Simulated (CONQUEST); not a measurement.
**SbAs: 7 runs along one coordinate**

System: SbAs (12 atoms in the cell).
Method: Kohn-Sham DFT of a periodic cell, PBEsol, PseudoDojo NC PBEsol, no spin polarisation (CONQUEST 1.3).

The 7 runs differ only in the geometry, by an even scaling of the cell at fixed fractional positions. The structure derives from a Materials Project entry.

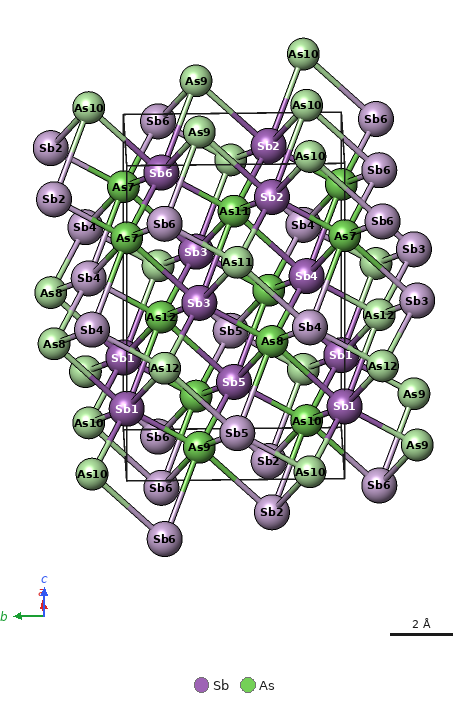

Figure 1. The structure of run 4 (ball-and-stick view of the cell of the calculation, seen at an oblique angle; neighbours outside the cell are drawn fainter; atoms are numbered from 1 in the order of the input). An atom can appear more than once, as a periodic image.

## Input of run 4
```
IO.Title SbAs
IO.Coordinates coords.dat
IO.FractionalAtomicCoords T
IO.Iprint 2
IO.Iprint_init 1
General.NumberOfSpecies 2
General.PseudopotentialType hamann
AtomMove.TypeOfRun static
AtomMove.FullStress T
Grid.PointsAlongX 40
Grid.PointsAlongY 72
Grid.PointsAlongZ 108
DM.SolutionMethod diagon
Diag.MPMesh T
Diag.GammaCentred T
Diag.MPMeshX 7
Diag.MPMeshY 4
Diag.MPMeshZ 3
Diag.kT 0.00183747
minE.SCTolerance 1e-6
SC.MaxIters 100
IO.AtomChargeOutput T
%block ChemicalSpeciesLabel
1 121.750 Sb
2 74.920 As
%endblock
```

Command:
```bash
OMP_NUM_THREADS=1 Conquest
```

Lattice vectors (Å) and fractional positions of run 4:
```
   4.065428    0.000000    0.000000
   0.000000    7.041528    0.000000
   0.000000    0.000000   11.149783
Sb  0.000000  0.000000  0.229098
Sb  0.000000  0.333333  0.895765
Sb  0.000000  0.666667  0.562432
Sb  0.500000  0.166667  0.562432
Sb  0.500000  0.500000  0.229098
Sb  0.500000  0.833333  0.895765
As  0.000000  0.000000  0.770900
As  0.000000  0.333333  0.437566
As  0.000000  0.666667  0.104233
As  0.500000  0.166667  0.104233
As  0.500000  0.500000  0.770900
As  0.500000  0.833333  0.437566
```

Run 6 has the same physical settings and fractional positions; its lattice vectors (Å) are:
```
   4.118927    0.000000    0.000000
   0.000000    7.134191    0.000000
   0.000000    0.000000   11.296507
```

## Results, with one run withheld

| run | volume per atom (Å³) | free energy per atom, from the lowest run given (meV) | pressure (GPa) |
| --- | --- | --- | --- |
| 1 | 25.003 | 14.82 | 3.82 |
| 2 | 25.535 | 4.90 | 2.16 |
| 3 | 26.067 | 0.00 | 0.70 |
| 4 | 26.599 | 0.04 | −0.67 |
| 5 | 27.131 | 4.19 | −1.81 |
| 6 | 27.663 | ? | ? |
| 7 | 28.194 | 22.92 | −3.85 |

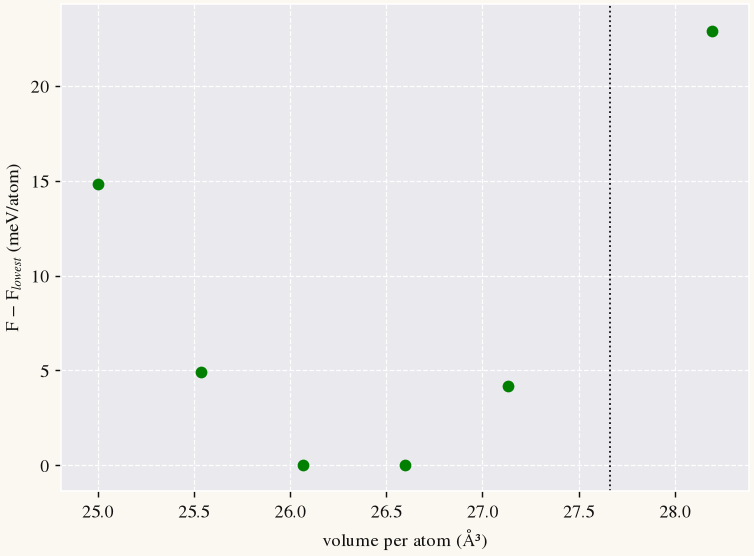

Figure 2. Free energy per atom of the runs given; the dotted line marks run 6.

Fit the runs given and predict run 6.

A cubic polynomial in V^(−2/3) (the Birch–Murnaghan form), fitted to the 6 runs given, misses them by at most 0.09 meV per atom. With x = V^(−2/3) − 0.11282 Å⁻², it reads F = −0.46386 − 292.85 x + 9.49e+05 x² + 4.5714e+06 x³ (meV per atom). At run 6 it gives 11.93 meV per atom, and the run itself gives 11.90. The slope of the fit gives a pressure −dF/dV of −2.85 GPa there, and the run prints −2.85 GPa. The fit has its minimum at 26.335 Å³ per atom, where V d²F/dV² gives 65.6 GPa. Cell shape and fractional positions are held, so this is the stiffness under even scaling; the relaxed bulk modulus wasn't computed.

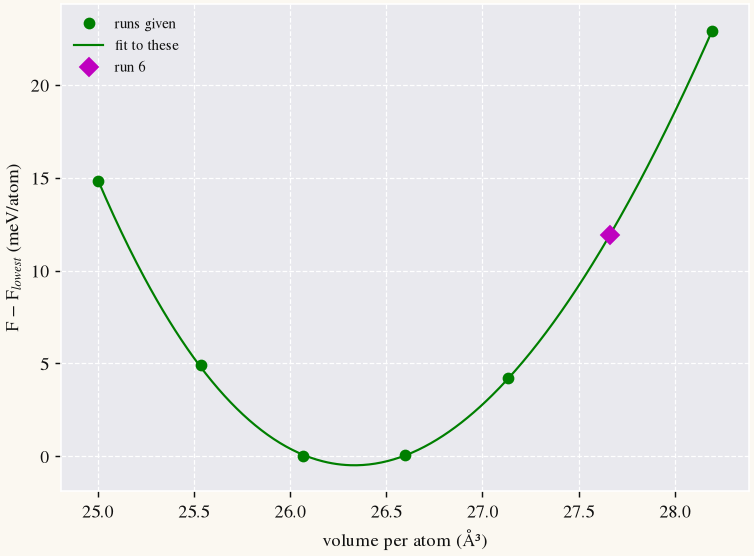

Figure 3. The fit and the withheld run.

## Some lines of the output (run 6)
```
[...]
          DFT Total Energy                 :     -1180.140448576330073 Ha
          Free Energy (E-TS)               :     -1180.164931592548101 Ha
          DFT Total Energy                 :     -1180.156705981769392 Ha
          Free Energy (E-TS)               :     -1180.162317040887501 Ha
          DFT Total Energy                 :     -1180.159487595798055 Ha
          Free Energy (E-TS)               :     -1180.161506780225864 Ha
          DFT Total Energy                 :     -1180.160689663072844 Ha
          Free Energy (E-TS)               :     -1180.161498713114952 Ha
          DFT Total Energy                 :     -1180.160694419412721 Ha
          Free Energy (E-TS)               :     -1180.161498322398529 Ha
          DFT Total Energy                 :     -1180.160694705352853 Ha
      | Free Energy as E-TS      =     -1180.161498322398529 Ha
      |* DFT total energy        =     -1180.160694705352853 Ha
    force: Average pressure:     -2.85043460 GPa
```

Notes: With a small basis of atomic orbitals these values can differ much from converged plane-wave results.

Run times: 7 timed runs behind this (PBEsol equation of state) needed 2.8 to 3.2 min of wall time each (median 3.1 min), on one thread of Intel Xeon Platinum 8259CL (Skylake/Cascade Lake). The hosts were shared with other jobs, which can slow a run.
